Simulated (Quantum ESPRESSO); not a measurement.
# The K edge of Mg with and without a core hole

Magnesium (Mg) in the hexagonal space group P6₃/mmc, with a = 3.209 Å and c = 5.210 Å. Nearest to the absorbing atom are 12 Mg at 3.20 to 3.21 Å. Quantum ESPRESSO's XSpectra gave the spectrum, with PBE and dipole transitions into the empty bands. Each line is drawn as a Lorentzian of 0.4 eV half width that widens to 1.75 eV at 25 eV.

Both curves are for the same site and scaled to the same mean over the first 20 eV, so a change of the whole doesn't show. Each counts energy from its own Fermi level.

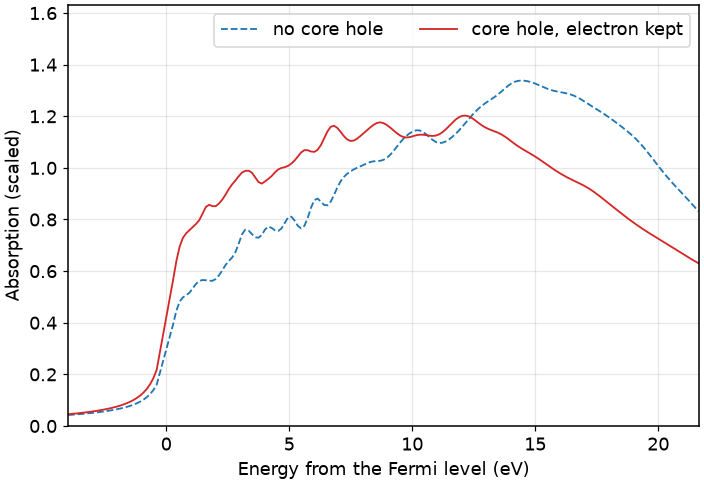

With the hole, the first 6 eV of the scaled curve hold 36 % more weight than without it. Point by point the curves differ by up to 25 % of the greatest height. One expects this: the hole pulls the empty states of its own atom down. The cell is small for a core hole: its images are 5.6 Å away.

Unless a measurement is named, the values are calculated.

Wall times of the underlying runs (PBE, Mg, cutoff 40 Ry), all on 4 MPI ranks of Intel Xeon Platinum 8124M at 3.00GHz (Skylake/Cascade Lake), shared host:

| program | run | atoms | k-mesh | core hole | wall time |
| --- | --- | --- | --- | --- | --- |
| Quantum ESPRESSO's pw.x | SCF | 2 | 10×10×5 | – | 3.8 s |
| Quantum ESPRESSO's xspectra.x | absorption spectrum | 2 | 11×11×6 | – | 58 s |
| Quantum ESPRESSO's pw.x | SCF | 6 | 6×6×6 | XCH | 19 s |
| Quantum ESPRESSO's xspectra.x | absorption spectrum | 6 | 7×7×7 | XCH | 6.5 min |

Each time is that of one step. Some steps read the files of earlier runs, which need not all be listed here.

[This study's Quantum ESPRESSO runs used version 7.5.]
